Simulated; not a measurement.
# Polarisability and absorbance of two-dimensional MgBr2 (model structure), part 2 of 2

A sheet has no bulk dielectric constant, so the results for MgBr2 (model structure) are given per area. The cell was made here by substitution or stacking, whether or not such a phase is known.

DFT, PBE, plane-wave PAW, default files, scalar-relativistic, independent-particle optical response without local fields.

So far: The structure; Relaxation.

### Step 3. Ground state and bands

The self-consistent density comes first; it also tells whether there is a gap, which decides the occupations and the need for a Drude term.

This step: DFT, PBE, plane-wave PAW, default files, scalar-relativistic, ground state.

The cell differs from the one that the last finished run ended in (c 29.846 → 18.010 Å).

File input.yaml:

```yaml
crystal:
  lattice:
    - [3.88418671, 2.9e-09, 0.0]
    - [1.9420933525, 3.3638043654, 0.0]
    - [0.0, 0.0, 18.01]
  atoms:
    - { symbol: Br, position: [0.6666666667, 0.6666666667, 0.4163276448] }
    - { symbol: Br, position: [0.3333333333, 0.3333333333, 0.5836723552] }
    - { symbol: Mg, position: [0.0, 0.0, 0.5] }
kpoints:
  mp_grid: { grid: [7, 7, 1] }
  band_path:
    path:
      - [0.0, 0.0, 0.0]
      - [0.0, -0.5, 0.0]
      - [0.33333333, -0.33333333, 0.0]
      - [0.0, 0.0, 0.0]
    npoints: 20
scf:
  occupations: { method: fermi_dirac, width: 0.05 }
  n_extra_bands: 7
hamiltonian:
  xc: pbe
  pseudopotentials: { kind: paw }
output:
  forces: true
  stress: true
  populations: true
  write_bands: true
  write_density: true
  write_potential: true
  elf: true
  volumetric_format: npy
```

On the command line:

```bash
$ dft run input.yaml --threads 4 --pin off --max-ram 8192MiB --backend cpu --events-out ev --progress --plain --runs-dir out
```

Numbers of over 12 decimals in the logs are rounded to 6 here.

What it wrote:

```text
[...]
Crystal: 3 atoms, lattice volume = 235.312 Å³
Basis set: ecut = 420 eV, 4693 PW (Γ), exchange–correlation on 54×54×250 points (8 copies of the dense FFT grid, shifted against one another)
Bands: 19, of which v1, the nominal top of the filled ones, is band 12 counted from 1 (11 counted from 0)
Symmetry: 12 space group operations
[...]
k-points: 8 of 49
[...]
SCF iter   1: F=—  HF=-7494.684414 eV  |F-HF|=—  |Δ(HF+E_count)|=         —  Δρ=3.96e-4  dr2=4.47e-4  ethr=1.77e-3  ⟨swp⟩=10.6  Hψ=1099  notcnv=0  defer=2
[...]
SCF iter   7: F=-7494.686451 eV  HF=-7494.686451 eV  |F-HF|=3.91e-10  |Δ(HF+E_count)|=   1.13e-8  Δρ=3.06e-7  dr2=2.39e-10  ethr=2.53e-10  ⟨swp⟩=10.9  Hψ=1056  notcnv=0
SCF 1 converged in 7 iterations: F = -7494.686451 eV  dr2 = 2.39e-10
[...]
NSCF: frozen V_eff on 61 k-points
SCF converged after 7 iterations
an eigenvalue changed by more than its tolerance at an iteration that met the thresholds in force, so the SCF went on 1 time: the last check found none over its tolerance
Free energy (F): -7494.686451 eV
[...]
Internal energy: -7494.686451 eV  (E = F + TS)
E sigma→0 (E₀):  -7494.686451 eV
Fermi energy:    -1.635241 eV
[...]
--- Forces (eV/Å), atoms counted from 1 ---
  atom   1  Br     0.00000000    -0.00000000     0.00201406
  atom   2  Br    -0.00000000     0.00000000    -0.00201406
  atom   3  Mg     0.00000000     0.00000000     0.00000000
  max |Σ_I F_I| component: 1.85e-17 eV/Å
--- Stress (GPa, compression-positive) ---
       -0.014159       0.000000       0.000000
       -0.000000      -0.014159      -0.000000
        0.000000      -0.000000      -0.004167
  P = ⅓ Tr σ = -0.0108 GPa (-0.108 kbar)
--- Band table (eV; the first three rows and the last of 8) ---
  k-point 0: bands = [... 8 lower, -4.3681, -4.3681, -4.0534, -4.0534, 0.7111, 1.9663, 3.1251, 3.1304, ... 3 higher]
  k-point 1: bands = [... 8 lower, -4.5783, -4.5425, -4.3199, -4.1088, 1.3774, 2.6102, 3.2733, 3.3446, ... 3 higher]
  k-point 2: bands = [... 8 lower, -5.2159, -4.8582, -4.3604, -4.2714, 1.9216, 2.6989, 3.6215, 4.0432, ... 3 higher]
  k-point 7: bands = [... 8 lower, -6.0857, -5.4700, -4.7373, -4.4763, 2.2793, 3.9280, 4.2112, 5.1510, ... 3 higher]
--- Löwdin populations: 3 sites ---
  site symbol       q [e]
     0     Br      7.6136
     1     Br      7.6136
     2     Mg      8.5902
  spilling = 0.007607 (of n_electrons = 24.000000)
```

It took 2 s on 4 threads of AMD EPYC 7R13 (Zen 3), shared host; peak memory 0.53 GiB; 6.6 s of CPU time.

This step gave:

* free energy: -7494.6865 eV
* Fermi energy: -1.635 eV
* gap by band count: 4.764 eV
* electrons: 24
* symmetry operations: 12
* gap on the k-mesh: 4.764 eV
* gap on the path: 4.764 eV
* least direct gap on the path: 4.764 eV

There is a gap, 4.76 eV on the path, so no carriers' term is needed.

Electronic bands along the path, in eV, zero at the Fermi level; v1 is the highest filled band, c1 the lowest empty one:

```
point     v4     v3     v2     v1    c1    c2    c3    c4
    Γ  -2.73  -2.73  -2.42  -2.42  2.35  3.60  4.76  4.77
    M  -3.50  -3.47  -2.92  -2.79  3.02  4.40  5.04  6.28
    K  -4.63  -4.02  -2.96  -2.96  3.94  5.77  5.77  7.04
    Γ  -2.73  -2.73  -2.42  -2.42  2.35  3.60  4.76  4.77
```

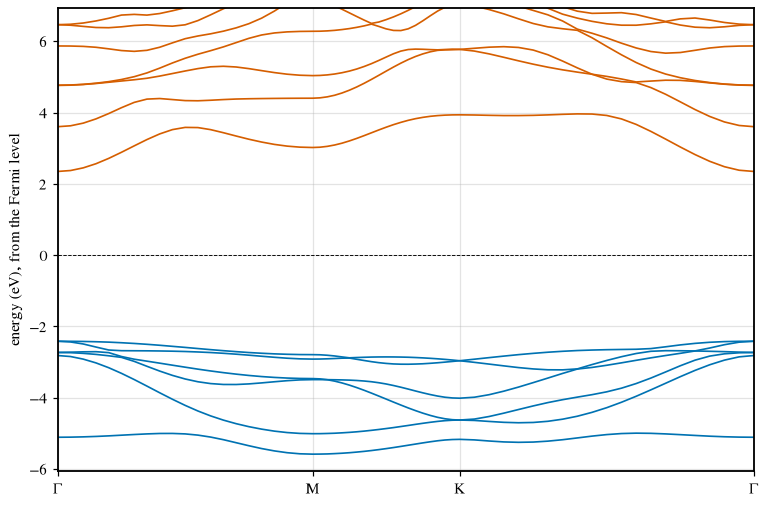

Electronic bands along the path; lines of filled and empty bands in two colours.

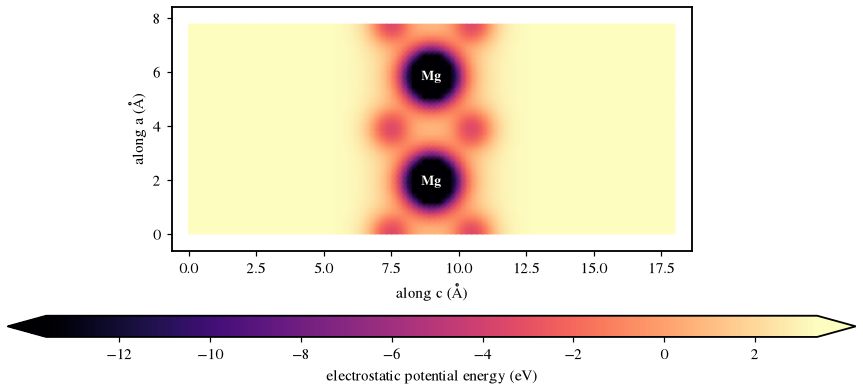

Electrostatic potential energy in the ca plane at fractional y = 0.000, with atoms of Mg within 0.2 Å of it. With pseudopotentials it is smooth inside the atoms' cores, unlike the true potential. The map starts off the cell's origin, so that atoms lie inside it.

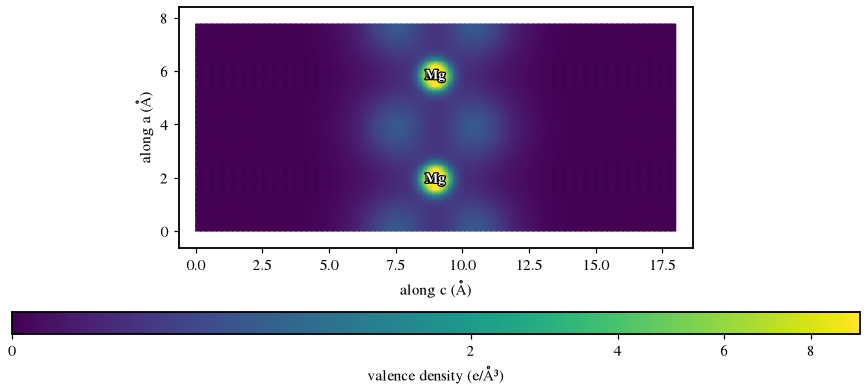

Valence density in the ca plane at fractional y = 0.000, with atoms of Mg within 0.2 Å of it. It is the smooth field of the valence electrons, not physical close to the nuclei. The map starts off the cell's origin, so that atoms lie inside it. The colour scale is stretched toward low values.

### Step 4. Spectrum

With the density converged, the vertical transitions are summed over the zone.

This step: DFT, PBE, plane-wave PAW, default files, scalar-relativistic, independent-particle optical response without local fields.

input.yaml, the sections that differ from step 3:

```yaml
kpoints:
  mp_grid: { grid: [7, 7, 1] }
scf:
  occupations: { method: fixed }
output:
  optics:
    e_range: [0, 15]
    de: 0.05
    sigma: 0.1
    nscf_kmesh: { grid: [18, 18, 1] }
    bands: { spectra_wanted_up_to: 15 }
# crystal, hamiltonian: as in step 3
```

What it wrote:

```text
[...]
Crystal: 3 atoms, lattice volume = 235.312 Å³
Basis set: ecut = 420 eV, 4693 PW (Γ)
Bands: 16, of which v1, the nominal top of the filled ones, is band 12 counted from 1 (11 counted from 0)
Symmetry: 12 space group operations
[...]
k-points: 8 of 49
[...]
SCF iter   1: F=—  HF=-7494.686301 eV  |F-HF|=—  |Δ(HF+E_count)|=         —  Δρ=4.45e-4  dr2=5.49e-4  ethr=1.77e-3  ⟨swp⟩=6.6  Hψ=750  notcnv=0  defer=15
[...]
SCF iter   8: F=-7494.686489 eV  HF=-7494.686489 eV  |F-HF|=2.73e-12  |Δ(HF+E_count)|=  7.55e-11  Δρ=1.33e-8  dr2=7.20e-13  ethr=1.00e-12  ⟨swp⟩=11.4  Hψ=710  notcnv=0
SCF 1 converged in 8 iterations: F = -7494.686489 eV  dr2 = 7.20e-13
[...]
output.optics: what the bands over the 53 summed would add to eps1, eps2 and the energy-loss function is held between a lower and an upper bound (7 Lanczos steps). eps1, eps2 and their loss function (loss_summed_bands) are given on every row as the summed bands alone make them. Along an axis, on a row where the two bounds hold the loss function to about 1 % of the greater of itself and 0.5 % of |1/eps|, its cell (loss_completed) is given, with the completed eps1 and eps2 that it is formed of (a cell that is left empty reads nan in the table and null in the record). The two bounds hold it so along every axis on all 301 rows up to 15.000 eV. [rest of the remark cut]
SCF converged after 8 iterations
Free energy (F): -7494.686489 eV
[...]
Internal energy: -7494.686489 eV  (E = F + TS)
E sigma→0 (E₀):  -7494.686489 eV
Fermi energy:    -4.053385 eV
[...]
--- Band table (eV; the first three rows and the last of 8) ---
  k-point 0: bands = [... 8 lower, -4.3681, -4.3681, -4.0534, -4.0534, 0.7111, 1.9663, 3.1144, 3.1317]
  k-point 1: bands = [... 8 lower, -4.5783, -4.5425, -4.3199, -4.1088, 1.3774, 2.6103, 3.2684, 3.3441]
  k-point 2: bands = [... 8 lower, -5.2158, -4.8582, -4.3604, -4.2714, 1.9216, 2.6990, 3.6218, 4.0392]
  k-point 7: bands = [... 8 lower, -6.0857, -5.4700, -4.7373, -4.4763, 2.2793, 3.9280, 4.2112, 5.1510]
```

Wall time 19 s (4 threads); peak memory 1.2 GiB; 72 s of CPU time.

Read-outs, printed or worked out from the files:

- static polarisability along x: 1.420 Å
- onset (0.5 % absorbance, or the direct gap if higher): 4.764 eV
- strongest absorbance peak: 9.936 eV
- peak absorbance: 19.37 %
- least direct gap on the mesh: 4.764 eV
- bands summed: 53
- spectra valid up to: 21.08 eV
- program's estimate of the k-sum error in Im epsilon: 0.06 %
- electrons in the f-sum: 15.20

The absorbance of the free sheet, E ∥ x or y has structure finer than the step of the table below, so its rows give means over 1 eV, whole bins alone (the curve runs from 0 to 15 eV). Peaks (eV: height): 7.2: 18.7, 8.1: 13.9, 8.6: 17.2, 9.2: 17.3, 9.9: 19.3.

The absorbance of the free sheet, E ∥ x or y by photon energy; means over each step:

```csv
photon energy (eV),"absorbance of the free sheet, E ∥ x or y (%)"
4,0
5,1.77
6,3.51
7,15.2
8,11.9
9,14.9
10,15.5
11,7.06
12,6.72
13,5.82
14,3.33
```

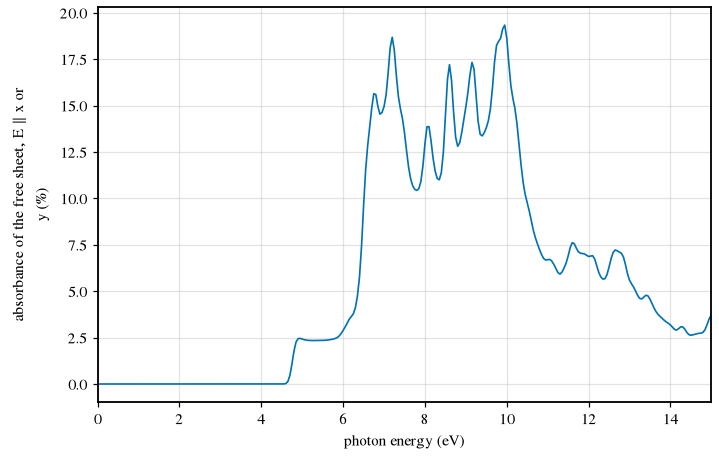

Absorbance of the free sheet, E ∥ x or y against photon energy.

The Im polarisability per area, E ∥ x or y has structure finer than the step of the table below, so its rows give means over 1 eV, whole bins alone (the curve runs from 0 to 15 eV). Peaks (eV: height): 7.2: 5.08, 8.1: 3.16, 8.6: 3.84, 9.2: 3.64, 9.9: 3.85.

Table of Im polarisability per area, E ∥ x or y by photon energy; means over each step:

| photon energy (eV) | Im polarisability per area, E ∥ x or y (Å) |
| --- | --- |
| 4 | 0 |
| 5 | 0.558 |
| 6 | 0.951 |
| 7 | 4.06 |
| 8 | 2.66 |
| 9 | 3.08 |
| 10 | 2.95 |
| 11 | 1.10 |
| 12 | 0.948 |
| 13 | 0.754 |
| 14 | 0.388 |

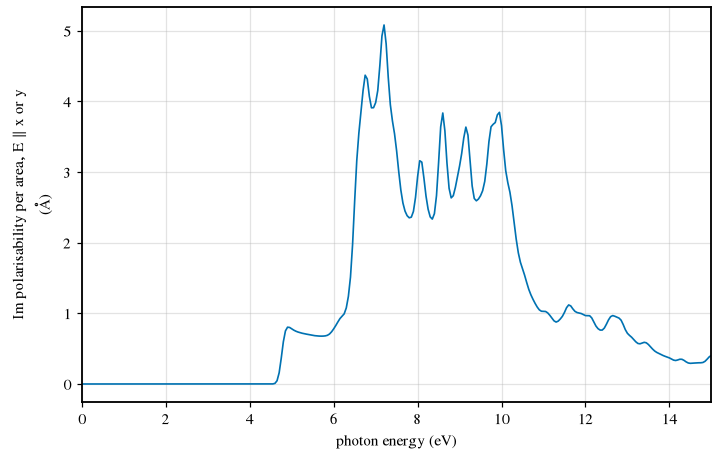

Im polarisability per area, E ∥ x or y, plotted against photon energy.

The Re polarisability per area, E ∥ x or y by photon energy:

```csv
photon energy (eV),"Re polarisability per area, E ∥ x or y (Å)"
0,1.42
2,1.52
4,1.98
6,3.13
8,1.07
10,-1.76
12,-1.03
14,-0.846
```

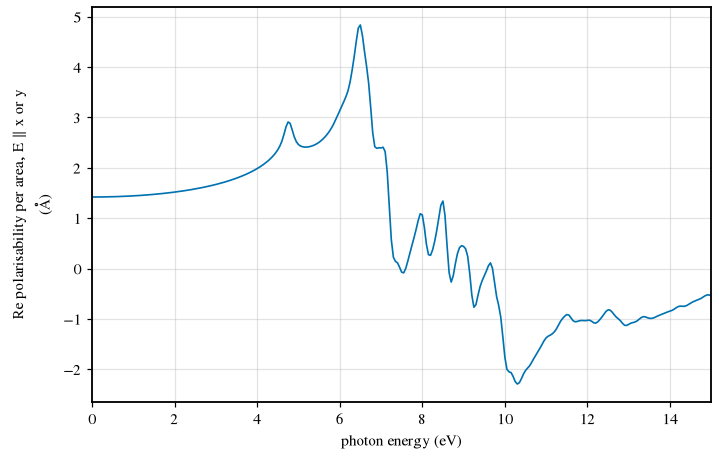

Re polarisability per area, E ∥ x or y, plotted against photon energy.

### Step 5. Static response with local fields

A static field by perturbation theory: the induced potential is included, and the Born charges come with it.

This step: DFT, PBE, plane-wave PAW, default files, scalar-relativistic, static field response by perturbation theory with local fields.

input.yaml, the sections that differ from step 4:

```yaml
crystal:
  lattice:
    - [3.88418671, 2.9e-09, 0.0]
    - [1.9420933525, 3.3638043654, 0.0]
    - [0.0, 0.0, 18.01]
  atoms:
    - { symbol: Br, position: [0.6666666667, 0.6666666667, 0.4163276448] }
    - { symbol: Br, position: [0.3333333333, 0.3333333333, 0.5836723552] }
    - { symbol: Mg, position: [0.0, 0.0, 0.5] }
  periodic: [true, true, false]
dielectric: {}
# kpoints, scf, hamiltonian: as in step 4
# output: removed
```

What it wrote:

```text
[...]
Warning: crystal.symmetry: narrowed to the stabiliser of the run's FFT grids — unitary ops 12 → 6. A dielectric: run reduces its k-points by its symmetry operations and, unless it solves one direction alone, fills in the field directions that it does not solve by them, which is exact only for operations that map its FFT grids onto themselves: under any other, a row that it fills in would bear another direction's share of the grids' error, or an atom's Born charges a like atom's. Excluded: 6 operations. The run can therefore solve more perturbations, solve them on more k-points, or both, and cost more. [rest of the remark cut]
[...]
Crystal: 3 atoms, lattice volume = 389.719 Å³
Basis set: ecut = 420 eV, 7695 PW (Γ), exchange–correlation on 54×54×400 points (8 copies of the dense FFT grid, shifted against one another)
Bands: 16, of which v1, the nominal top of the filled ones, is band 12 counted from 1 (11 counted from 0)
Symmetry: 12 space group operations
k-points: 16 of 49 (irreducible under 2 space group operations, time reversal used)
[...]
SCF iter   1: F=—  HF=-7494.685161 eV  |F-HF|=—  |Δ(HF+E_count)|=         —  Δρ=3.10e-4  dr2=4.58e-4  ethr=1.77e-3  ⟨swp⟩=8.2  Hψ=1756  notcnv=0  defer=34
[...]
SCF iter   9: F=-7494.686449 eV  HF=-7494.686449 eV  |F-HF|=6.37e-12  |Δ(HF+E_count)|=  1.78e-10  Δρ=9.14e-9  dr2=3.77e-13  ethr=1.00e-12  ⟨swp⟩=1.2  Hψ=675  notcnv=0
SCF 1 converged in 9 iterations: F = -7494.686449 eV  dr2 = 3.77e-13
[...]
DFPT response loops at Γ: preconditioner auto → none (the input reference at scf.mixing.eps_inf says where Resta's filter doesn't serve); β = 0.50; Broyden in place of MSR1
── the response to a field inside a basis, on 8×8×1 k-points: an SCF that follows is theirs, and a resumed run solves both again ──
Bands: 13, of which v1, the nominal top of the filled ones, is band 12 counted from 1 (11 counted from 0)
k-points: 20 of 64 (irreducible under 2 space group operations, time reversal used)
[...]
Eigensolver: Dense (20 Hₖ)
SCF iter   1: F=—  HF=-7494.683754 eV  |F-HF|=—  |Δ(HF+E_count)|=         —  Δρ=3.05e-5  dr2=1.05e-6  ethr=1.00e-1
[...]
SCF iter   3: F=-7494.683757 eV  HF=-7494.683757 eV  |F-HF|=7.94e-8  |Δ(HF+E_count)|=   8.07e-7  Δρ=2.46e-6  dr2=9.38e-8  ethr=1.12e-9
SCF 1 converged in 3 iterations: F = -7494.683757 eV  dr2 = 9.38e-8
[...]
SCF converged after 9 iterations
Free energy (F): -7494.686449 eV
[...]
Internal energy: -7494.686449 eV  (E = F + TS)
E sigma→0 (E₀):  -7494.686449 eV
Fermi energy:    -7.421050 eV
[...]
--- Band table (eV; the first three rows and the last of 16) ---
  k-point 0: bands = [... 8 lower, -7.7358, -7.7358, -7.4211, -7.4211, -2.6564, -1.4019 (-1.4019°), -0.3101, -0.1670]
  k-point 1: bands = [... 8 lower, -7.9460, -7.9101, -7.6876, -7.4765, -1.9900, -0.7596 (-0.7596°), -0.1021, -0.0191]
  k-point 2: bands = [... 8 lower, -8.5835, -8.2258, -7.7281, -7.6391, -1.4461, -0.6685 (-0.6685°), 0.2457, 0.7058]
  k-point 15: bands = [... 8 lower, -9.4533, -8.8377, -8.1049, -7.8439, -1.0884, 0.5602, 0.8436, 1.7843]
  ° read free of the cell's end (the report's vacuum.weakly_bound_levels)
--- Dielectric response (ions clamped): 3 representative field directions + reference, inside a basis on a mesh of 64 k-points (Σ response iterations 15) ---
  ε∞ (high-frequency dielectric tensor):
        1.526091     0.000000    -0.000000
        0.000000     1.526091     0.000000
       -0.000000     0.000000     1.146162
  α∞ (the layer's polarisability for a field applied outside it; Å, Gaussian; ε∞ is over the cell's 29.828 Å):
        1.248738     0.000000    -0.000000
        0.000000     1.248738     0.000000
       -0.000000     0.000000     0.346932
  Born effective charges Z* (e; rows j = field, columns β = displacement):
    site 0:
        -1.19036    0.00000    0.00000
         0.00000   -1.19036   -0.00000
         0.00000   -0.00000   -0.24365
    site 1:
        -1.19036   -0.00000    0.00000
        -0.00000   -1.19036   -0.00000
         0.00000   -0.00000   -0.24365
    site 2:
         2.38072   -0.00000   -0.00000
        -0.00000    2.38072    0.00000
        -0.00000    0.00000    0.48730
  Z* charge neutrality: 1.694e-3 e pre-enforcement
  solved inside a basis spanned on kpoints, on 8×8×1 k-points, its susceptibility summed on 12×12×1: ε∞ is read to err by 2.3e-3, Z* by 1.2e-2 e (field_mesh: kpoints solves on kpoints); Z* is corrected for what the basis lacks
```

Elapsed: 28 s, on 4 threads; peak memory 1 GiB; 92 s of CPU time.

Numbers from this step:

| Item | Value |
| --- | --- |
| static polarisability along x | 1.249 Å |

Polarisability per area with local fields (Å):

```
1.25 0.00 0.00
0.00 1.25 0.00
0.00 0.00 0.35
```

Diagonal elements. Born, by row:

| atom | Z*xx (e) | Z*yy (e) | Z*zz (e) |
| --- | --- | --- | --- |
| Br1 | -1.19 | -1.19 | -0.244 |
| Br2 | -1.19 | -1.19 | -0.244 |
| Mg3 | 2.381 | 2.381 | 0.487 |

The principal values of the polarisability per area with local fields are 0.35, 1.25 and 1.25 Å.

### Step 6. Summary of results

```json
{
 "gap on the path": "4.76 eV",
 "least direct gap on the path": "4.76 eV",
 "static polarisability along x": "1.42 Å",
 "onset (0.5 % absorbance, or the direct gap if higher)": "4.76 eV",
 "strongest absorbance peak": "9.94 eV",
 "peak absorbance": "19.4 %",
 "static polarisability along x (static response with local fields)": "1.25 Å"
}
```

What this shows: At this level (PBE, independent particles) the MgBr2 sheet has a static in-plane polarisability of 1.42 Å (1.25 Å with local fields) and absorbs 0.0 % of green light at normal incidence. The gap on the path is direct, 4.76 eV. Lines 0.1 eV wide carry a tail of absorption under the direct gap, past the threshold already at 4.70 eV. In the base run the highest peak of the absorbance is 19.4 % of normally incident light, at 9.94 eV (E ∥ x, up to 15 eV). With local fields and the functional's kernel the static response is 1.25 against 1.42 for independent particles (-12 %). In the base spectrum excitons and phonon-assisted transitions are missing, and so are local fields; PBE gaps are as a rule too small, which pulls the onset down and the polarisability up. In the base run ε includes the program's bounded estimate of what the bands above those summed add. In the base run the cell is 18.0 Å high, and the in-plane polarisability is (ε − 1) times that height over 4π; a run in another cell uses its own height.

[Logs are printed without paths, hosts, clocks, repeated set-up lines and the standing remarks that a program may print on its own settings, such as how far it seeks lower states.]

[Hosts, paths, dates, database ids (printed as entryN), source tags and the programs' standing remarks are cut or masked in the printed files.]
